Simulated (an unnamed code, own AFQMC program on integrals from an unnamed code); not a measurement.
# CuS (doublet): AFQMC on the coupled-cluster ladder, def2-SVP

Aim: compute CuS (doublet) with auxiliary-field quantum Monte Carlo on the same integrals as coupled cluster, and set the energies side by side.

The runs use the unnamed code, Gaussian basis, and an in-house AFQMC program on its integrals; all values are calculated; def2-SVP, frozen cores.

The runs, in order: PBE (unrestricted); CCSD(T) on UHF; r2SCAN (unrestricted); PBE0 (unrestricted); B3LYP (unrestricted); wB97M-V (unrestricted); B2PLYP (unrestricted); CCSDT(Q) on UHF; CCSD(T) on UHF; CCSD(T) on UHF; PBE (unrestricted); r2SCAN (unrestricted); PBE0 (unrestricted); B3LYP (unrestricted); wB97M-V (unrestricted); B2PLYP (unrestricted); Phaseless AFQMC, CISD trial on UHF; Phaseless AFQMC, single-determinant trial on UHF.

17 further runs of the same task are left out: 1 that didn't finish, 16 set aside as unsound or not needed. Runs told in other sessions of the task aren't counted.

## 1. What is computed

The geometry is a PBE0/def2-TZVP stationary point (not a proven minimum).

2 atoms, charge 0, spin multiplicity 2.

Atoms are counted from 1 here; the program's logs count them from 0.

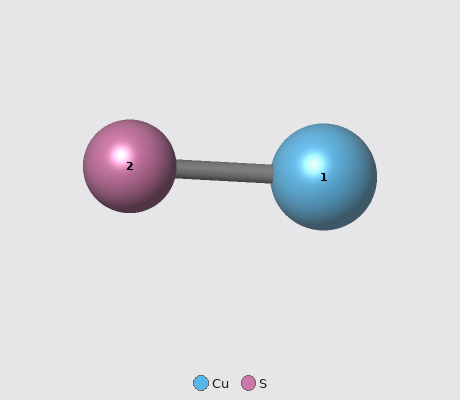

The structure; copper blue, sulfur pink; atoms are numbered from 1 in the order of the file.

## 2. PBE (unrestricted)

The input, in.yaml:

```yaml
crystal:
  periodic: [false, false, false]
  atoms:
    - {symbol: Cu, position_ang: [0.000000, 0.000000, 0.000000]}
    - {symbol: S, position_ang: [0.000000, 0.000000, 2.084103]}
basis:
  gaussian: {orbitals: def2-SVP}
magnetization: {spin_polarized: true, initial_magnetization: 1}
hamiltonian: {xc: {name: PBE}}
output: {orbitals: {seedname: orbitals}}
```

Started as:

```console
> dft run in.yaml --threads 1 --pin off --events-out ev --progress --plain --max-ram 8192MiB --backend cpu
```

Standard output:

```text
Functional definition: PBE
  name "PBE"
  cite "Perdew, Burke & Ernzerhof, Phys. Rev. Lett. 77, 3865 (1996) doi:10.1103/PhysRevLett.77.3865"
  parent pbe
  parameter kappa = 0.804
  parameter beta = 0.06672455060314922
  exchange = pbe_x(kappa = kappa, mu = beta*pi^2/3)
  correlation = pbe_c(beta = beta)
589 factors; their error is unknown
mean field evaluation 1: about -55451.9186 eV, gradient 2.4e1 eV
mean field evaluation 2: about -55383.9926 eV, gradient 1.5e2 eV
mean field evaluation 4: about -55452.7606 eV, gradient 1.7e1 eV
mean field evaluation 8: about -55454.0778 eV, gradient 8.9e-2 eV
mean field evaluation 16: about -55453.9354 eV, gradient 3.9e0 eV
mean field evaluation 32: about -55454.0403 eV, gradient 1.8e-3 eV
mean field evaluation 64: about -55453.9354 eV, gradient 3.9e0 eV
mean field evaluation 96: about -55452.0712 eV, gradient 7.4e-2 eV
mean field -55454.04028037 eV, -2037.8983922052 hartree, gradient 7.2e-5 eV, S^2 0.753401; 12 other end points of the search recorded, 0 dependent functions left out
reference -55454.04033022 eV, -2037.8983940369 hartree; 23, 22 occupied and 26, 27 virtual orbitals, 589 factors
Total energy: -55454.04033022 eV, -2037.8983940369 hartree
```

Run time: 6.5 s. Hardware: 1 thread of AMD EPYC 7R13 (Zen 3), shared host.

From the report: ⟨S²⟩ of the determinant 0.753 (pure doublet: 0.75).

## 3. CCSD(T) on UHF

in.yaml, as its differences from that of step 2:

```diff
@@ -8,3 +8,2 @@
 magnetization: {spin_polarized: true, initial_magnetization: 1}
-hamiltonian: {xc: {name: PBE}}
-output: {orbitals: {seedname: orbitals}}
+correlation: {method: ccsd_t, electrons: outside_noble_gas, hamiltonian_folder: ham}
```

Started as:

```console
> dft run in.yaml --threads 1 --pin off --events-out ev --progress --plain --max-ram 24576MiB --backend cuda --devices 0, --max-vram 18GiB
```

Standard output, cut to the lines that bear on the results:

```text
Functional definition: HF
  name "HF"
  cite "Fock, Z. Phys. 61, 126 (1930) doi:10.1007/BF01340294"
  parent pbe
[...]
506 factors; integrals over basis functions are off by at most 1.3e-3 eV
[...]
mean field -55405.12834242 eV, -2036.1009116392 hartree, gradient 3.0e-6 eV, S^2 0.758990; 30 other end points of the search recorded, 0 dependent functions left out
determinant -55405.12834242 eV, -2036.1009116392 hartree, with singles and doubles -55415.64384802 eV, -2036.4873493421 hartree
determinant -55404.33782268 eV, -2036.0718605745 hartree, with singles and doubles -55413.24480567 eV, -2036.3991861620 hartree
determinant -55404.32760161 eV, -2036.0714849570 hartree, with singles and doubles -55415.24421803 eV, -2036.4726632109 hartree
determinant -55404.20401444 eV, -2036.0669432125 hartree, with singles and doubles -55413.03342356 eV, -2036.3914180126 hartree
[...]
determinant -55402.97732506 eV, -2036.0218632093 hartree, with singles and doubles -55413.45697364 eV, -2036.4069831910 hartree
determinant -55402.50649154 eV, -2036.0045603963 hartree, with singles and doubles -55413.13114460 eV, -2036.3950091946 hartree
determinant -55405.12834242 eV, -2036.1009116392 hartree, with singles and doubles -55415.65169730 eV, -2036.4876377981 hartree
determinant -55404.32760161 eV, -2036.0714849570 hartree, with singles and doubles -55415.58274098 eV, -2036.4851036999 hartree
14 core orbitals not correlated: weight in the atoms' cores, before any rotation towards them, 1.000 or more for the frozen orbitals, at most 0.000 for the correlated occupied ones
reference -55405.12834242 eV, -2036.1009116392 hartree; 9, 8 occupied and 26, 27 virtual orbitals, 506 factors
second order -11.01300039 eV of doubles, -0.00000000 eV of singles
cycle   1  -10.52335473 eV  change    1.5e-7 eV  update   3.8e-6
perturbative correction -0.43540727 eV, -0.0160009221 hartree
Total energy: -55416.08710443 eV, -2036.5036387147 hartree
```

Wall time 18 s (1 × NVIDIA H100 80GB HBM3 with 1 thread of AMD EPYC 7R13 (Zen 3), shared host).

From the report: ⟨S²⟩ of the determinant 0.759 (pure doublet: 0.75); correlation -10.9588 eV; T1 0.035; largest double amplitude 0.04.

This run also writes the integrals to the folder ham.

## 4. r2SCAN (unrestricted)

in.yaml, as its differences from that of step 3:

```diff
@@ -8,2 +8,2 @@
 magnetization: {spin_polarized: true, initial_magnetization: 1}
-correlation: {method: ccsd_t, electrons: outside_noble_gas, hamiltonian_folder: ham}
+hamiltonian: {xc: {name: r2SCAN}}
```

Started as:

```console
> dft run in.yaml --threads 1 --pin off --events-out ev --progress --plain --max-ram 8192MiB --backend cpu
```

Standard output, cut to the lines that bear on the results:

```text
Functional definition: r2SCAN
  name "r2SCAN"
  cite "Furness, Kaplan, Ning, Perdew & Sun, J. Phys. Chem. Lett. 11, 8208 (2020) doi:10.1021/acs.jpclett.0c02405"
  cite "Furness, Kaplan, Ning, Perdew & Sun, J. Phys. Chem. Lett. 11, 9248 (2020) doi:10.1021/acs.jpclett.0c03077"
  parent r2scan
[...]
589 factors; their error is unknown
[...]
mean field -55464.35956115 eV, -2038.2776187791 hartree, gradient 5.2e-5 eV, S^2 0.755839; 12 other end points of the search recorded, 0 dependent functions left out
reference -55464.35958410 eV, -2038.2776196225 hartree; 23, 22 occupied and 26, 27 virtual orbitals, 589 factors
Total energy: -55464.35958410 eV, -2038.2776196225 hartree
```

Run time: 15 s. Hardware: 1 thread of AMD EPYC 7R13 (Zen 3), shared host.

From the report: ⟨S²⟩ of the determinant 0.756 (pure doublet: 0.75).

## 5. PBE0 (unrestricted)

in.yaml, as its differences from that of step 4:

```diff
@@ -8,2 +8,3 @@
 magnetization: {spin_polarized: true, initial_magnetization: 1}
-hamiltonian: {xc: {name: r2SCAN}}
+hamiltonian: {xc: {name: PBE0}}
+output: {orbitals: {seedname: orbitals}}
```

Launched as before.

Standard output:

```text
Functional definition: PBE0
  name "PBE0"
  cite "Adamo & Barone, J. Chem. Phys. 110, 6158 (1999) doi:10.1063/1.478522"
  cite "Perdew, Burke & Ernzerhof, Phys. Rev. Lett. 77, 3865 (1996) doi:10.1103/PhysRevLett.77.3865"
  parent pbe
  parameter a = 0.25
  parameter kappa = 0.804
  parameter beta = 0.06672455060314922
  exchange = (1 - a)*pbe_x(kappa = kappa, mu = beta*pi^2/3) + a*exact_x
  correlation = pbe_c(beta = beta)
506 factors; integrals over basis functions are off by at most 1.3e-3 eV
mean field evaluation 1: about -55452.4799 eV, gradient 2.9e1 eV
mean field evaluation 2: about -55411.2948 eV, gradient 1.3e2 eV
mean field evaluation 4: about -55454.8021 eV, gradient 5.1e0 eV
mean field evaluation 8: about -55454.9916 eV, gradient 2.4e-1 eV
mean field evaluation 16: about -55454.9919 eV, gradient 1.1e-4 eV
mean field -55454.99190491 eV, -2037.9333637620 hartree, gradient 4.0e-5 eV, S^2 0.755163; 2 other end points of the search recorded, 0 dependent functions left out
reference -55454.99193954 eV, -2037.9333650346 hartree; 23, 22 occupied and 26, 27 virtual orbitals, 506 factors
Total energy: -55454.99193954 eV, -2037.9333650346 hartree
```

It took 2 s on 1 thread of AMD EPYC 7R13 (Zen 3), shared host.

From the report: ⟨S²⟩ of the determinant 0.755 (pure doublet: 0.75).

## 6. B3LYP (unrestricted)

in.yaml, as its differences from that of step 5:

```diff
@@ -8,3 +8,2 @@
 magnetization: {spin_polarized: true, initial_magnetization: 1}
-hamiltonian: {xc: {name: PBE0}}
-output: {orbitals: {seedname: orbitals}}
+hamiltonian: {xc: {name: B3LYP}}
```

The command is unchanged.

Standard output, cut to the lines that bear on the results:

```text
Functional definition: B3LYP
  name "B3LYP"
  cite "Stephens, Devlin, Chabalowski & Frisch, J. Phys. Chem. 98, 11623 (1994) doi:10.1021/j100096a001"
  cite "Becke, Phys. Rev. A 38, 3098 (1988) doi:10.1103/PhysRevA.38.3098"
  cite "Lee, Yang & Parr, Phys. Rev. B 37, 785 (1988) doi:10.1103/PhysRevB.37.785"
  cite "Vosko, Wilk & Nusair, Can. J. Phys. 58, 1200 (1980) doi:10.1139/p80-159"
[...]
506 factors; integrals over basis functions are off by at most 1.3e-3 eV
[...]
mean field -55467.17333379 eV, -2038.3810230165 hartree, gradient 6.0e-5 eV, S^2 0.754491; 2 other end points of the search recorded, 0 dependent functions left out
reference -55467.17354535 eV, -2038.3810307912 hartree; 23, 22 occupied and 26, 27 virtual orbitals, 506 factors
Total energy: -55467.17354535 eV, -2038.3810307912 hartree
```

Wall time 1.9 s (1 thread of AMD EPYC 7R13 (Zen 3), shared host).

From the report: ⟨S²⟩ of the determinant 0.754 (pure doublet: 0.75).

## 7. wB97M-V (unrestricted)

in.yaml, as its differences from that of step 6:

```diff
@@ -8,2 +8,3 @@
 magnetization: {spin_polarized: true, initial_magnetization: 1}
-hamiltonian: {xc: {name: B3LYP}}
+hamiltonian: {xc: {name: wB97M-V}}
+output: {orbitals: {seedname: orbitals}}
```

Same command.

Standard output, cut to the lines that bear on the results:

```text
Functional definition: wB97M-V
  name "wB97M-V"
  cite "Mardirossian & Head-Gordon, J. Chem. Phys. 144, 214110 (2016) doi:10.1063/1.4952647"
  cite "Becke, J. Chem. Phys. 107, 8554 (1997) doi:10.1063/1.475007"
  cite "Vydrov & Van Voorhis, J. Chem. Phys. 133, 244103 (2010) doi:10.1063/1.3521275"
  # Of w^i u^j: cxij and so on, Table III.
[...]
  gx(w, u) = 1 - cx + cx01*u + cx10*w
  gss(w, u) = css00 + css04*u^4 + css10*w + css20*w^2 + css43*w^4*u^3
  gos(w, u) = cos00 + cos10*w + (cos20 + cos21*u)*w^2 + (cos60 + cos61*u)*w^6
[...]
      + integral(e_c_pw_mod_opposite_spin*gos(b97_w_opposite, b97_u_opposite)) + vv10(b, c)
506 factors; integrals over basis functions are off by at most 1.3e-3 eV
105 factors; integrals over basis functions are off by at most 1.1e-4 eV
[...]
mean field -55462.40677701 eV, -2038.2058552857 hartree, gradient 5.6e-5 eV, S^2 0.753814; 1 other end points of the search recorded, 0 dependent functions left out
reference -55462.40682915 eV, -2038.2058572016 hartree; 23, 22 occupied and 26, 27 virtual orbitals, 506 factors
Total energy: -55462.40682915 eV, -2038.2058572016 hartree
```

Wall time 7.5 s (1 thread of AMD EPYC 7R13 (Zen 3), shared host).

From the report: ⟨S²⟩ of the determinant 0.754 (pure doublet: 0.75).

## 8. B2PLYP (unrestricted)

in.yaml, as its differences from that of step 7:

```diff
@@ -8,3 +8,3 @@
 magnetization: {spin_polarized: true, initial_magnetization: 1}
-hamiltonian: {xc: {name: wB97M-V}}
-output: {orbitals: {seedname: orbitals}}
+hamiltonian: {xc: {name: B2PLYP}}
+correlation: {electrons: outside_noble_gas}
```

Launched as before.

Standard output, cut to the lines that bear on the results:

```text
Functional definition: B2PLYP
  name "B2PLYP"
  cite "Grimme, J. Chem. Phys. 124, 034108 (2006) doi:10.1063/1.2148954"
  cite "Becke, Phys. Rev. A 38, 3098 (1988) doi:10.1103/PhysRevA.38.3098"
  cite "Lee, Yang & Parr, Phys. Rev. B 37, 785 (1988) doi:10.1103/PhysRevB.37.785"
[...]
506 factors; integrals over basis functions are off by at most 1.3e-3 eV
[...]
mean field -55448.74467729 eV, -2037.7037823814 hartree, gradient 4.6e-6 eV, S^2 0.756427; 2 other end points of the search recorded, 0 dependent functions left out
14 core orbitals not correlated: weight in the atoms' cores, before any rotation towards them, 1.000 or more for the frozen orbitals, at most 0.000 for the correlated occupied ones
reference -55448.74479887 eV, -2037.7037868493 hartree; 9, 8 occupied and 26, 27 virtual orbitals, 506 factors
second order -13.69542894 eV of doubles, -0.00000000 eV of singles
Total energy: -55452.44256468 eV, -2037.8396772365 hartree
```

It took 2.5 s on 1 thread of AMD EPYC 7R13 (Zen 3), shared host.

From the report: ⟨S²⟩ of the determinant 0.756 (pure doublet: 0.75).

## 9. CCSDT(Q) on UHF

in.yaml, as its differences from that of step 8:

```diff
@@ -8,3 +8,2 @@
 magnetization: {spin_polarized: true, initial_magnetization: 1}
-hamiltonian: {xc: {name: B2PLYP}}
-correlation: {electrons: outside_noble_gas}
+correlation: {method: ccsdt_q, electrons: outside_noble_gas}
```

Started as:

```console
> dft run in.yaml --threads 1 --pin off --events-out ev --progress --plain --max-ram 24576MiB --backend cuda --devices 0, --max-vram 18GiB
```

Standard output, cut to the lines that bear on the results:

```text
Functional definition: HF
  name "HF"
  cite "Fock, Z. Phys. 61, 126 (1930) doi:10.1007/BF01340294"
  parent pbe
[...]
842 factors; integrals over basis functions are off by at most 1.7e-7 eV
[...]
mean field -55405.12862891 eV, -2036.1009221676 hartree, gradient 5.4e-6 eV, S^2 0.758990; 28 other end points of the search recorded, 0 dependent functions left out
determinant -55405.12862891 eV, -2036.1009221676 hartree, with singles and doubles -55415.64416830 eV, -2036.4873611121 hartree
determinant -55404.33808781 eV, -2036.0718703179 hartree, with singles and doubles -55413.24422520 eV, -2036.3991648301 hartree
determinant -55404.32786296 eV, -2036.0714945616 hartree, with singles and doubles -55415.24453651 eV, -2036.4726749149 hartree
determinant -55404.20429387 eV, -2036.0669534812 hartree, with singles and doubles -55413.03373509 eV, -2036.3914294614 hartree
[...]
determinant -55402.50682316 eV, -2036.0045725831 hartree, with singles and doubles -55413.13147445 eV, -2036.3950213166 hartree
determinant -55405.12862891 eV, -2036.1009221676 hartree, with singles and doubles -55415.65201733 eV, -2036.4876495588 hartree
determinant -55404.32786296 eV, -2036.0714945616 hartree, with singles and doubles -55415.58306595 eV, -2036.4851156424 hartree
14 core orbitals not correlated: weight in the atoms' cores, before any rotation towards them, 1.000 or more for the frozen orbitals, at most 0.000 for the correlated occupied ones
reference -55405.12862891 eV, -2036.1009221676 hartree; 9, 8 occupied and 26, 27 virtual orbitals, 842 factors
second order -11.01305300 eV of doubles, -0.00000000 eV of singles
cycle   1  -9.90397792 eV  change     1.1e0 eV  update   1.5e-1
[...]
cycle  28  -10.97974301 eV  change   -1.3e-6 eV  update   2.1e-6
perturbative correction 0.05028080 eV, 0.0018477853 hartree
Total energy: -55416.05809112 eV, -2036.5025724955 hartree
```

Run time: 19 s. Hardware: 1 × NVIDIA H100 80GB HBM3 with 1 thread of AMD EPYC 7R13 (Zen 3), shared host.

From the report: ⟨S²⟩ of the determinant 0.759 (pure doublet: 0.75); correlation -10.9295 eV; T1 0.036; largest double amplitude 0.04.

## 10. CCSD(T) on UHF

The input, in.yaml:

```yaml
crystal:
  periodic: [false, false, false]
  atoms:
    - {symbol: Cu, position_ang: [0.000000, 0.000000, 0.000000]}
    - {symbol: S, position_ang: [0.000000, 0.000000, 2.084103]}
basis:
  gaussian: {orbitals: def2-TZVPP}
magnetization: {spin_polarized: true, initial_magnetization: 1}
correlation: {method: ccsd_t, electrons: outside_noble_gas}
```

Launched as before.

Standard output, cut to the lines that bear on the results:

```text
Functional definition: HF
  name "HF"
  cite "Fock, Z. Phys. 61, 126 (1930) doi:10.1007/BF01340294"
  parent pbe
[...]
694 factors; integrals over basis functions are off by at most 1.3e-3 eV
[...]
mean field -55415.24502433 eV, -2036.4726928421 hartree, gradient 2.4e-6 eV, S^2 0.762817; 37 other end points of the search recorded, 0 dependent functions left out
determinant -55415.24502433 eV, -2036.4726928421 hartree, with singles and doubles -55431.71942067 eV, -2037.0781157407 hartree
determinant -55414.59304108 eV, -2036.4487328993 hartree, with singles and doubles -55428.87518302 eV, -2036.9735919348 hartree
determinant -55414.57799072 eV, -2036.4481798089 hartree, with singles and doubles -55428.83077756 eV, -2036.9719600643 hartree
determinant -55414.56063612 eV, -2036.4475420391 hartree, with singles and doubles -55429.03400331 eV, -2036.9794284729 hartree
[...]
determinant -55412.55856351 eV, -2036.3739672280 hartree, with singles and doubles -55426.73416000 eV, -2036.8949107903 hartree
determinant -55415.24502433 eV, -2036.4726928421 hartree, with singles and doubles -55431.58110766 eV, -2037.0730328312 hartree
determinant -55414.49214434 eV, -2036.4450250125 hartree, with singles and doubles -55431.52154491 eV, -2037.0708439408 hartree
determinant -55414.47632278 eV, -2036.4444435812 hartree, with singles and doubles -55431.52566050 eV, -2037.0709951857 hartree
14 core orbitals not correlated: weight in the atoms' cores, before any rotation towards them, 1.000 or more for the frozen orbitals, at most 0.000 for the correlated occupied ones
reference -55415.24502433 eV, -2036.4726928421 hartree; 9, 8 occupied and 83, 84 virtual orbitals, 694 factors
second order -17.64830713 eV of doubles, -0.00000000 eV of singles
cycle   1  -16.33608738 eV  change   -4.1e-6 eV  update   3.2e-6
perturbative correction -0.75049324 eV, -0.0275801178 hartree
Total energy: -55432.33160495 eV, -2037.1006130982 hartree
```

Wall time 30 s (1 × NVIDIA H100 80GB HBM3 with 1 thread of AMD EPYC 7R13 (Zen 3), shared host).

From the report: ⟨S²⟩ of the determinant 0.763 (pure doublet: 0.75); correlation -17.0866 eV; T1 0.033; largest double amplitude 0.04.

## 11. CCSD(T) on UHF

in.yaml, as its differences from that of step 10:

```diff
@@ -6,3 +6,3 @@
 basis:
-  gaussian: {orbitals: def2-TZVPP}
+  gaussian: {orbitals: "def2-QZVPP.json"}
 magnetization: {spin_polarized: true, initial_magnetization: 1}
```

The command is unchanged.

Standard output, cut to the lines that bear on the results:

```text
Functional definition: HF
  name "HF"
  cite "Fock, Z. Phys. 61, 126 (1930) doi:10.1007/BF01340294"
  parent pbe
[...]
1117 factors; integrals over basis functions are off by at most 1.1e-3 eV
[...]
mean field -55416.67282430 eV, -2036.5251635232 hartree, gradient 2.4e-6 eV, S^2 0.763740; 36 other end points of the search recorded, 0 dependent functions left out
determinant -55416.67282430 eV, -2036.5251635232 hartree, with singles and doubles -55434.25200712 eV, -2037.1711865760 hartree
determinant -55416.07679973 eV, -2036.5032600240 hartree, with singles and doubles -55431.44436534 eV, -2037.0680076439 hartree
determinant -55416.06304421 eV, -2036.5027545180 hartree, with singles and doubles -55431.39195401 eV, -2037.0660815629 hartree
determinant -55416.05523775 eV, -2036.5024676361 hartree, with singles and doubles -55431.59647023 eV, -2037.0735973952 hartree
[...]
determinant -55414.05800004 eV, -2036.4290705038 hartree, with singles and doubles -55429.29727122 eV, -2036.9891033902 hartree
determinant -55416.67282430 eV, -2036.5251635232 hartree, with singles and doubles -55434.07522759 eV, -2037.1646900483 hartree
determinant -55415.95121643 eV, -2036.4986449230 hartree, with singles and doubles -55434.01773308 eV, -2037.1625771638 hartree
determinant -55415.93286733 eV, -2036.4979706061 hartree, with singles and doubles -55434.02125373 eV, -2037.1627065455 hartree
14 core orbitals not correlated: weight in the atoms' cores, before any rotation towards them, 1.000 or more for the frozen orbitals, at most 0.000 for the correlated occupied ones
reference -55416.67282430 eV, -2036.5251635232 hartree; 9, 8 occupied and 147, 148 virtual orbitals, 1117 factors
second order -18.87169840 eV of doubles, -0.00000000 eV of singles
cycle   1  -17.40239105 eV  change    1.2e-5 eV  update   4.7e-6
perturbative correction -0.91178500 eV, -0.0335074808 hartree
Total energy: -55434.98700035 eV, -2037.1981970792 hartree
```

Run time: 42 s. Hardware: 1 × NVIDIA H100 80GB HBM3 with 1 thread of AMD EPYC 7R13 (Zen 3), shared host.

From the report: ⟨S²⟩ of the determinant 0.764 (pure doublet: 0.75); correlation -18.3142 eV; T1 0.034; largest double amplitude 0.03.

## 12. PBE (unrestricted)

The input, in.yaml:

```yaml
crystal:
  periodic: [false, false, false]
  atoms:
    - {symbol: Cu, position_ang: [0.000000, 0.000000, 0.000000]}
    - {symbol: S, position_ang: [0.000000, 0.000000, 2.084103]}
basis:
  gaussian: {orbitals: def2-TZVP}
magnetization: {spin_polarized: true, initial_magnetization: 1}
hamiltonian: {xc: {name: PBE}}
output: {orbitals: {seedname: orbitals}}
```

Started as:

```console
> dft run in.yaml --threads 1 --pin off --events-out ev --progress --plain --max-ram 8192MiB --backend cpu
```

Standard output, cut to the lines that bear on the results:

```text
Functional definition: PBE
  name "PBE"
  cite "Perdew, Burke & Ernzerhof, Phys. Rev. Lett. 77, 3865 (1996) doi:10.1103/PhysRevLett.77.3865"
  parent pbe
[...]
714 factors; their error is unknown
[...]
mean field -55464.81356592 eV, -2038.2943031466 hartree, gradient 5.2e-5 eV, S^2 0.754407; 10 other end points of the search recorded, 0 dependent functions left out
reference -55464.81359924 eV, -2038.2943043711 hartree; 23, 22 occupied and 59, 60 virtual orbitals, 714 factors
Total energy: -55464.81359924 eV, -2038.2943043711 hartree
```

Wall time 9.5 s (1 thread of AMD EPYC 7R13 (Zen 3), shared host).

From the report: ⟨S²⟩ of the determinant 0.754 (pure doublet: 0.75).

(Part 1 of 2 ends here.)
